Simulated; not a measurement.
# Na (Im-3m): electron–phonon coupling and resistivity, part 2 of 3

Aim: how strongly do electrons couple to phonons in Na (Im-3m), and what resistivity does that give?

DFT PBE, scalar-relativistic, plane waves, PAW.

So far. Step 2 (Relaxing cell and atoms): The largest force is now zero by symmetry and the largest stress component 0.036 GPa, small enough for phonons. The relaxed cell has a = 4.193 Å (conventional setting).

**3. Phonons: q 2×2×2, k 6×6×6**

Before any scattering is computed, the phonons show whether the structure is a minimum.

input.yaml

```yaml
crystal:
  lattice:
    - [-2.096458875, 2.096458875, 2.096458875]
    - [2.096458875, -2.096458875, 2.096458875]
    - [2.096458875, 2.096458875, -2.096458875]
  atoms:
    - { symbol: Na, position: [0.0, 0.0, 0.0] }
kpoints:
  mp_grid: { grid: [6, 6, 6] }
hamiltonian:
  xc: pbe
scf:
  occupations: { method: methfessel_paxton, width: 0.2 }
output:
  eigenvalues: true
phonons:
  method: dfpt
  qmesh: [2, 2, 2]
  temperatures: { t_max: 1000, t_step: 50 }
  qpath:
    path:
      - [[0.0, 0.0, 0.0], [0.5, -0.5, 0.5], [0.0, 0.0, 0.5], [0.0, 0.0, 0.0], [0.25, 0.25, 0.25], [0.5, -0.5, 0.5]]
      - [[0.25, 0.25, 0.25], [0.0, 0.0, 0.5]]
    npoints: 10
```

Launch:

```sh
dft run input.yaml --threads 4 --pin off --max-ram 10240MiB --backend cpu --events-out ev --progress --plain --runs-dir out
```

Numbers of over 12 decimals in the logs are rounded to 6 here.

Log:

```text
[...]
Crystal: 1 atoms, lattice volume = 36.857 Å³
Basis set: ecut = 420 eV, 683 PW (Γ), exchange–correlation on 50×50×50 points (8 copies of the dense FFT grid, shifted against one another)
Bands: 9, of which v1, the nominal top of the filled ones, is band 5 counted from 1 (4 counted from 0)
Symmetry: 48 space group operations
k-points: 16 of 216
[...]
SCF iter   1: F=—  HF=-1486.385654 eV  |F-HF|=—  |Δ(HF+E_count)|=         —  Δρ=4.91e-4  dr2=4.71e-5  ethr=1.77e-3  ⟨swp⟩=4.9  Hψ=860  notcnv=0
[...]
SCF iter   6: F=-1486.385546 eV  HF=-1486.385546 eV  |F-HF|=7.50e-12  |Δ(HF+E_count)|=   1.92e-9  S|Δr|=    0.00e0  Δρ=2.08e-7  dr2=6.35e-12  ethr=1.00e-12  ⟨swp⟩=5.1  Hψ=647  notcnv=0
SCF 1 converged in 6 iterations: F = -1486.385546 eV  dr2 = 6.35e-12
[...]
NSCF: frozen V_eff on 16 k-points
[...]
DFPT response loops at q = (0, 0, 0) (fractional): preconditioner auto → Kerker (q_TF=auto, 2.157 Å⁻¹) (partly filled bands, converged f_vac=0.000); β = 1.00, the filter's whole step (`scf.mixing.beta` (0.50) is not read by the response loops under this deck's `scf.mixing.preconditioner`; to damp them name `kerker` or `kerker_dos`, under which they read `scf.mixing.beta`, and type it under 1.00, their step now; both keys bind the ground state too); Broyden in place of MSR1
[...]
SCF converged after 6 iterations
Stability not checked: this state was not tested for a lower state beside it, because cold or Methfessel-Paxton smearing, or corrected tetrahedra, fill the levels in a way that the test cannot read (fill_not_monotonic; see scf.lower_state_search)
Free energy (F): -1486.385546 eV
[...]
Internal energy: -1486.373401 eV  (E = F + TS)
E sigma→0 (E₀):  -1486.382510 eV
Entropy (-TS):   -0.012145 eV (-12.145 meV/atom)
Fermi energy:    1.789347 eV
[...]
--- Band table (eV; the first three rows and the last of 16) ---
[...]
--- Phonons (Γ-DFPT): 1 representative perturbation + reference (Σ response iterations 3) ---
  ASR residual: 2.933e-4 → 0.000e0 eV/Å²; symmetrization residual: 3.407e-13 eV/Å²
  ASR residual per site (eV/Å²): 2.93e-4
  Γ frequencies (cm⁻¹): 0.00 0.00 0.00
--- Phonons (arbitrary-q DFPT): 3 irreducible q on the 2×2×2 mesh ---
  q = [0.0000, 0.0000, 0.0000] (star 1, of the zone-centre solve; hermiticity 3.35e-10, symmetrization 1.05e-9): 0.00 0.00 0.00
  q = [0.0000, 0.0000, -0.5000] (star 6, 2 solved perturbations in 114 linear systems a pass and spin channel, the states on 68 of 216 k-point pairs; hermiticity 2.07e-12, symmetrization 3.53e-12): 28.38 87.30 118.05
  q = [-0.5000, -0.5000, -0.5000] (star 1, 1 solved perturbation on 30 of 216 k-point pairs; hermiticity 1.15e-12, symmetrization 8.81e-13): 117.57 117.57 117.57
  sum rule: each row above includes the acoustic sum rule's correction from the zone centre's row sums; it moved no ω² by more than (1.86 cm⁻¹)²
  mesh force constants: q→R imaginary residual 0.00e0; ASR residual 2.933e-4 → 0.000e0 eV/Å²; symmetrization residual 6.661e-16 eV/Å²
  interpolated dispersion: 62 rows × 3 modes
  density of states and harmonic sums: on the 22×22×22 q-mesh, interpolated from the force constants of a 2×2×2 supercell (no non-analytic term)
  largest difference from the sums on the solved wave vectors: F 6.14e-2 eV, S 9.37e-5 and C_V 3.23e-5 eV/K
  zero-point energy: 0.015094 eV/cell   skipped modes (ω ≤ 0): 3   left out of the sums: 9.39e-5 of the cell's modes: C_V's classical limit lies that fraction below 3 k_B per atom; for a crystal, a wire or a layer, F and S can be off by more, and a phonons.interpolated_qmesh denser along its periods is the remedy for the sampling
```

It took 1.8 s on 4 threads of Arm Neoverse V1, shared host; peak memory 0.33 GiB; 5.9 s of CPU time.

Reading the cycles: dr2 is the Hartree energy of the density residual (eV), the measure of convergence; HF is the Harris–Foulkes estimate of the energy, which meets the free energy F at convergence.

Numbers from this step:

```
zero point energy                                                              : 0.01509 eV/cell
share of imaginary modes in the plain interpolation between solved wavevectors : 0
highest frequency, solved or plainly interpolated                              : 118.1 cm⁻¹
Debye temperature (second moment)                                              : 159 K
```

Solved on the 2×2×2 mesh alone; all other wavevectors are interpolated. The phonon branches at the labelled points (cm⁻¹):

```csv
point,branch 1,branch 2,branch 3
Γ,0,0,0
H,118,118,118
N,28,87,118
Γ,0,0,0
P,88,88,88
H,118,118,118
jump to P,88,88,88
N,28,87,118
```

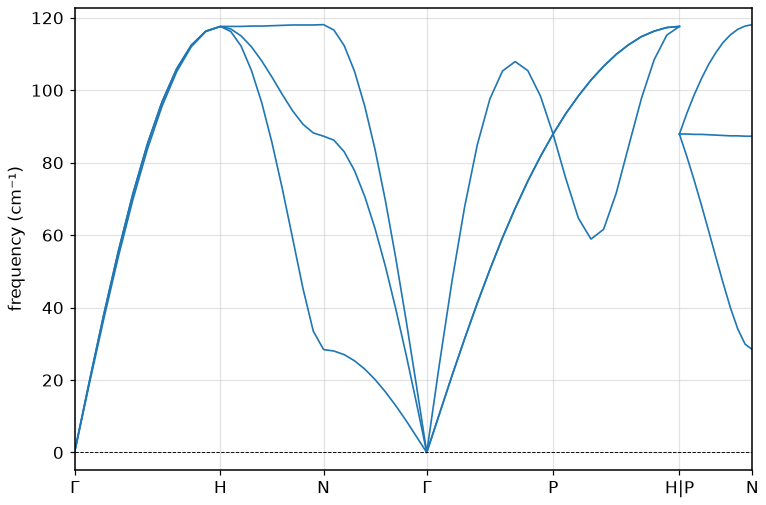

Phonon branches along the path.

Lowest modes at the softest wavevector of the mesh. Modes at q = (0.000, 0.000, 0.500):

```csv
mode,frequency (cm⁻¹)
1,28.4
2,87.3
3,118.1
```

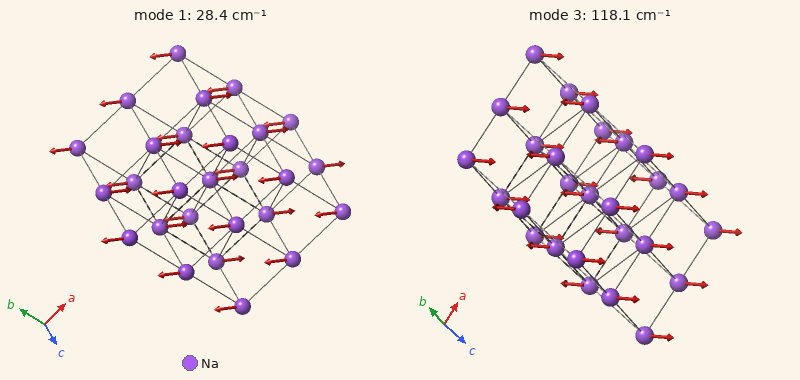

Displacement patterns of modes 1 and 3 at q = (0.000, 0.000, 0.500); arrows are exaggerated. 2×2×2 cells are drawn. The axes are those of the cell as run, not the conventional ones. Some periodic images of atoms are drawn too.

Among the solved wavevectors the lowest mode, translations apart, is 28.4 cm⁻¹, so these are real on this k mesh.

**4. Electron–phonon run: q 2×2×2, k 6×6×6, scattering 8×8×8**

The cheapest meshes give a first estimate and the cost of a run.

Edit input.yaml of step 3 so:

```diff
@@ -24 +24,6 @@
     npoints: 10
+  electrical_resistivity:
+    mesh: [8, 8, 8]
+    temperatures: [20.0, 50.0, 80.0, 100.0, 150.0, 200.0, 273.0, 300.0, 400.0, 500.0, 600.0, 800.0]
+  superconductivity: { mesh: [8, 8, 8], eliashberg_equations: false }
+  electron_occupations: "off"
```

Log:

```text
[...]
Crystal: 1 atoms, lattice volume = 36.857 Å³
Basis set: ecut = 420 eV, 683 PW (Γ), exchange–correlation on 50×50×50 points (8 copies of the dense FFT grid, shifted against one another)
Bands: 9, of which v1, the nominal top of the filled ones, is band 5 counted from 1 (4 counted from 0)
Symmetry: 48 space group operations
k-points: 16 of 216
[...]
SCF iter   1: F=—  HF=-1486.385654 eV  |F-HF|=—  |Δ(HF+E_count)|=         —  Δρ=4.91e-4  dr2=4.71e-5  ethr=1.77e-3  ⟨swp⟩=4.9  Hψ=860  notcnv=0
[...]
SCF iter   6: F=-1486.385546 eV  HF=-1486.385546 eV  |F-HF|=7.50e-12  |Δ(HF+E_count)|=   1.92e-9  S|Δr|=    0.00e0  Δρ=2.08e-7  dr2=6.35e-12  ethr=1.00e-12  ⟨swp⟩=5.1  Hψ=647  notcnv=0
SCF 1 converged in 6 iterations: F = -1486.385546 eV  dr2 = 6.35e-12
[...]
SCF iter   1: F=—  HF=-1486.385654 eV  |F-HF|=—  |Δ(HF+E_count)|=         —  Δρ=4.91e-4  dr2=4.71e-5  ethr=1.77e-3  ⟨swp⟩=4.9  Hψ=860  notcnv=0
[...]
SCF iter   6: F=-1486.385546 eV  HF=-1486.385546 eV  |F-HF|=6.82e-12  |Δ(HF+E_count)|=   1.92e-9  S|Δr|=    0.00e0  Δρ=2.08e-7  dr2=6.37e-12  ethr=1.00e-12  ⟨swp⟩=1.7  Hψ=422  notcnv=0
SCF 2 converged in 6 iterations: F = -1486.385546 eV  dr2 = 6.37e-12
[...]
SCF converged after 6 iterations
[...]
Free energy (F): -1486.385546 eV
[...]
Internal energy: -1486.373401 eV  (E = F + TS)
E sigma→0 (E₀):  -1486.382510 eV
Entropy (-TS):   -0.012145 eV (-12.145 meV/atom)
Fermi energy:    1.789347 eV
[...]
--- Band table (eV; the first three rows and the last of 16) ---
[...]
ASR residual: 2.942e-4 → 0.000e0 eV/Å²; symmetrization residual: 3.407e-13 eV/Å²
  ASR residual per site (eV/Å²): 2.94e-4
  Γ frequencies (cm⁻¹): 0.00 0.00 0.00
--- Phonons (arbitrary-q DFPT): 3 irreducible q on the 2×2×2 mesh ---
[...]
interpolated dispersion: 62 rows × 3 modes
[...]
--- Electrical resistivity: potentials and phonons of a 2×2×2 supercell ---
  scattering by harmonic phonons alone, with no dipole-dipole term; scattering by other electrons, impurities, surfaces and spin disorder is left out, and so is spin–orbit coupling
  the resistivity is that of a variational response, whose dependence on the energy is improved iteratively
  at the Fermi level of each mesh (of a tensor a third of its trace):
           mesh   spin    states/(eV spin)  plasma energy (eV)         λ      λ_tr    ħω_log (meV)
          8×8×8                     0.2427              5.9668    0.2041    0.1207          10.167
          4×4×4                     0.2505              5.6082    0.2008    0.1384          11.375
  resistivity on the deck's mesh, µΩ·cm:
     T (K)       trace/3  mesh converged            xx            yy            zz    lowest order   relaxation time
     20.00     2.4923e-2              no     2.4923e-2     2.4923e-2     2.4923e-2       3.0074e-2         4.6623e-2
     50.00     3.6296e-1              no     3.6296e-1     3.6296e-1     3.6296e-1       3.9136e-1         6.2630e-1
     80.00     8.4059e-1              no     8.4059e-1     8.4059e-1     8.4059e-1       8.6468e-1          1.4350e0
    100.00      1.1522e0              no      1.1522e0      1.1522e0      1.1522e0        1.1725e0          1.9572e0
    150.00      1.8944e0              no      1.8944e0      1.8944e0      1.8944e0        1.9117e0          3.1965e0
    200.00      2.6078e0              no      2.6078e0      2.6078e0      2.6078e0        2.6266e0          4.3881e0
    273.00      3.6282e0              no      3.6282e0      3.6282e0      3.6282e0        3.6518e0          6.0939e0
    300.00      4.0024e0              no      4.0024e0      4.0024e0      4.0024e0        4.0281e0          6.7199e0
    400.00      5.3823e0              no      5.3823e0      5.3823e0      5.3823e0        5.4164e0          9.0275e0
    500.00      6.7586e0              no      6.7586e0      6.7586e0      6.7586e0        6.8018e0          1.1328e1
    600.00      8.1358e0              no      8.1358e0      8.1358e0      8.1358e0        8.1886e0          1.3627e1
    800.00      1.0902e1              no      1.0902e1      1.0902e1      1.0901e1        1.0975e1          1.8234e1
  mean free path at 20 K (of a tensor a third of its trace): 5876 nm by what each carries, 5665 by the Fermi surface alone
  Hall coefficient in a weak field at 20 K (a third of the trace): -2.285e-10 m³/C (as a tensor it moves by 10.1 % between the two finest meshes); by each state's relaxation time: -2.602e-10 m³/C; by a constant relaxation time: -2.288e-10 m³/C
[...]
the resistivity times a path that all electrons share, by the Fermi surface of the deck's mesh alone (a third of the trace): 1.412e-15 Ω·m²
  not converged in the mesh (λ; λ_tr; the resistivity at 20 K by 26.49 %; the resistivity at 50 K by 21.79 %; the resistivity at 80 K by 26.77 %; the resistivity at 100 K by 27.72 %; the resistivity at 150 K by 28.50 %; the resistivity at 200 K by 28.64 %; the resistivity at 273 K by 28.44 %; the resistivity at 300 K by 28.33 %; the resistivity at 400 K by 27.76 %; the resistivity at 500 K by 27.23 %; the resistivity [...]
  vibrations of 8 cells: unjudged by the run; compare a larger repeat
  the changes of the potential over all sites missed a rigid shift's by 0.00 % (the site terms' by 0.04 %)
  between the force constants' wavevectors the phonons are obtained by Fourier interpolation alone: phonons.electron_occupations is off
--- Superconductivity: potentials and phonons of a 2×2×2 supercell ---
  pairing by harmonic phonons, in the closed forms alone; spin fluctuations are left out, and so is spin–orbit coupling
           mesh         λ    ħω_log (meV)  μ* declared at (meV)
          8×8×8    0.2041          10.167               11.288
          4×4×4    0.2008          11.375               11.880
  λ by the species' shares of the modes' patterns: Na 0.2041
  transition temperature on the deck's mesh (K), isotropic and anisotropic, restricted to the Fermi surface (FSR) and over the full bandwidth (FBW), and the last with the density of states resolved in a narrower window:
        μ*   McMillan   Allen–Dynes      iso. FSR      iso. FBW    aniso. FSR    aniso. FBW  narrow window
      0.08      0.002         0.002             -             -             -             -              -
      0.10      0.000         0.000             -             -             -             -              -
      0.12      0.000         0.000             -             -             -             -              -
      0.13      0.000         0.000             -             -             -             -              -
      0.14      0.000         0.000             -             -             -             -              -
      0.16      0.000         0.000             -             -             -             -              -
      0.20          -             -             -             -             -             -              -
  not judged without the Eliashberg equations: between neighbouring meshes, the two finest first, λ moves by 1.62 %
  vibrations of 8 cells: unjudged by the run; compare a larger repeat
[...]
```

The job ended after 5.6 s (4 threads; peak memory 0.35 GiB; 17 s of CPU time).

This step gave:

```
resistivity at 300 K                 : 4.002 μΩ cm
coupling constant λ                  : 0.2041
density of states at the Fermi level : 0.2427 states/eV a spin and cell
log mean phonon energy ħω_log        : 10.17 meV
transport coupling constant λ_tr     : 0.1207, 0.1207, 0.1207 (xx, yy, zz)
Drude plasma energy                  : 5.967, 5.967, 5.967 eV (xx, yy, zz)
resistivity times mean free path     : 14.12, 14.12, 14.12 × 10⁻¹⁶ Ω m² (xx, yy, zz)
second-moment phonon energy ħω₂      : 11.29 meV
coupling λ by branch                 : 0.0507, 0.0222, 0.131 (branches by rank of frequency)
```

The Eliashberg function α²F has structure finer than the step of the table below, so its rows give means over 1 meV, whole bins alone (the curve runs from 0.057 to 14.6 meV). Peaks (meV: height): α²F 10.8: 0.155, 13.7: 0.419; α²F tr 10.8: 0.119, 14.0: 0.295.

Eliashberg function α²F against phonon energy; means over each step:

| phonon energy (meV) | α²F | α²F tr |
| --- | --- | --- |
| 1 | 8.6e-5 | 4.7e-5 |
| 2 | 9.3e-4 | 2.4e-4 |
| 3 | 0.00440 | 0.00125 |
| 4 | 0.0125 | 0.00401 |
| 5 | 0.0250 | 0.0100 |
| 6 | 0.0387 | 0.0172 |
| 7 | 0.0377 | 0.0204 |
| 8 | 0.0392 | 0.0198 |
| 9 | 0.0430 | 0.0215 |
| 10 | 0.0700 | 0.0385 |
| 11 | 0.110 | 0.0724 |
| 12 | 0.109 | 0.0669 |
| 13 | 0.230 | 0.142 |
| 14 | 0.362 | 0.259 |

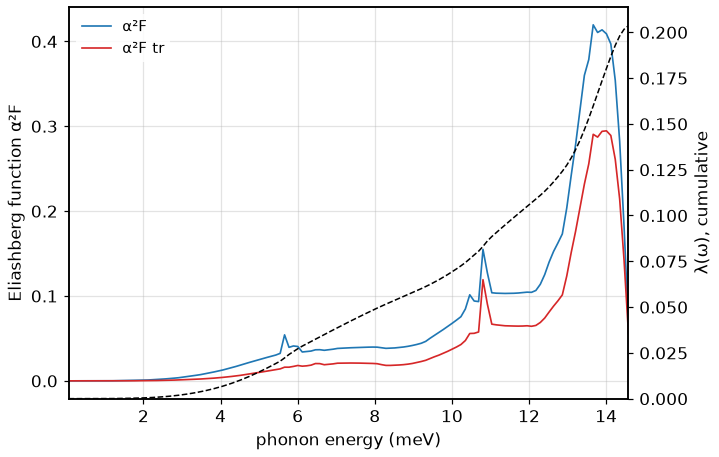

Eliashberg function α²F against phonon energy. The dashed line is the running λ.

Resistivity, by row:

```
T (K)  ρ_xx (μΩ cm)     ρ_yy     ρ_zz  ρ by Ziman's lowest order, mean  ρ by relaxation times, mean  within 2 % of the coarser mesh
   20       0.02492  0.02492  0.02492                          0.03007                      0.04662                              no
   50         0.363    0.363    0.363                           0.3914                       0.6263                              no
   80        0.8406   0.8406   0.8406                           0.8647                        1.435                              no
  100         1.152    1.152    1.152                            1.173                        1.957                              no
  150         1.894    1.894    1.894                            1.912                        3.197                              no
  200         2.608    2.608    2.608                            2.627                        4.388                              no
  273         3.628    3.628    3.628                            3.652                        6.094                              no
  300         4.002    4.002    4.002                            4.028                         6.72                              no
  400         5.382    5.382    5.382                            5.416                        9.027                              no
  500         6.759    6.759    6.759                            6.802                        11.33                              no
  600         8.136    8.136    8.136                            8.189                        13.63                              no
  800          10.9     10.9     10.9                            10.97                        18.23                              no
```

By its own test the run is not converged in the mesh. λ = 0.204 and 4.00 μΩ cm at 300 K. The run's own test puts 28 % between its two finest meshes on the component of the resistivity at 300 K that moves most, so it is not converged.

**5. Electron–phonon run: q 2×2×2, k 8×8×8, scattering 12×12×12**

The next rung changes the k mesh of the density and its response; the scattering mesh, which samples the Fermi surface.

input.yaml, the sections that differ from step 4:

```yaml
kpoints:
  mp_grid: { grid: [8, 8, 8] }
phonons:
  method: dfpt
  qmesh: [2, 2, 2]
  temperatures: { t_max: 1000, t_step: 50 }
  qpath:
    path:
      - [[0.0, 0.0, 0.0], [0.5, -0.5, 0.5], [0.0, 0.0, 0.5], [0.0, 0.0, 0.0], [0.25, 0.25, 0.25], [0.5, -0.5, 0.5]]
      - [[0.25, 0.25, 0.25], [0.0, 0.0, 0.5]]
    npoints: 10
  electrical_resistivity:
    mesh: [12, 12, 12]
    temperatures: [20.0, 50.0, 80.0, 100.0, 150.0, 200.0, 273.0, 300.0, 400.0, 500.0, 600.0, 800.0]
  superconductivity: { mesh: [12, 12, 12] }
# crystal, hamiltonian, scf, output: as in step 4
```

Log:

```text
[...]
Crystal: 1 atoms, lattice volume = 36.857 Å³
Basis set: ecut = 420 eV, 683 PW (Γ), exchange–correlation on 50×50×50 points (8 copies of the dense FFT grid, shifted against one another)
Bands: 9, of which v1, the nominal top of the filled ones, is band 5 counted from 1 (4 counted from 0)
Symmetry: 48 space group operations
k-points: 29 of 512
[...]
converged in the mesh: between neighbouring meshes, the two finest first, λ moves by 0.79 % and 1.64 % and the anisotropic transition temperature over the full bandwidth at μ* = 0.13 by nothing (neither mesh has one) and nothing (neither mesh has one); converged means that the two finest part by at most 2.00 % and 5.00 %
  vibrations of 8 cells: unjudged by the run; compare a larger repeat
[...]
[key lines of the parts left out:]
SCF converged after 7 iterations
Free energy (F): -1486.406174 eV
Fermi energy:    1.837609 eV
```

Elapsed: 10 s, on 4 threads; peak memory 0.47 GiB.

Numbers from this step:

```yaml
zero_point_energy: 0.01571 eV/cell
highest_frequency_solved_or_plainly_interpolated: 126.6 cm⁻¹
debye_temperature_second_moment: 166 K
resistivity_at_300_k: 4.029 μΩ cm
coupling_constant_lambda: 0.2138
density_of_states_at_the_fermi_level: 0.2394 states/eV a spin and cell
log_mean_phonon_energy_omega_log: 10.58 meV
transport_coupling_constant_lambda_tr: 0.1225, 0.1225, 0.1225 (xx, yy, zz)
drude_plasma_energy: 5.986, 5.986, 5.986 eV (xx, yy, zz)
resistivity_times_mean_free_path: 14.07, 14.07, 14.07 × 10⁻¹⁶ Ω m² (xx, yy, zz)
second_moment_phonon_energy_omega: 11.92 meV
coupling_lambda_by_branch: 0.0419, 0.0236, 0.148 (branches by rank of frequency)
```

By its own test the run is not converged in the mesh. λ = 0.214 and 4.03 μΩ cm at 300 K, against 0.204 and 4.00 in the run with q 2×2×2, k 6×6×6, scattering 8×8×8 (+4.8 % and +0.7 %). N(E_F) moves by -1.4 % and the coupling-weighted phonon energy by +5.6 %; λ goes as N/ω², which would give -11.6 % if the matrix elements stayed.

(Part 2 of 3 ends here.)

[Logs are printed without paths, hosts, clocks, repeated set-up lines and the standing remarks that a program may print on its own settings, such as how far it seeks lower states.]

[Hosts, paths, dates, database ids (printed as entryN), source tags and the programs' standing remarks are cut or masked in the printed files.]
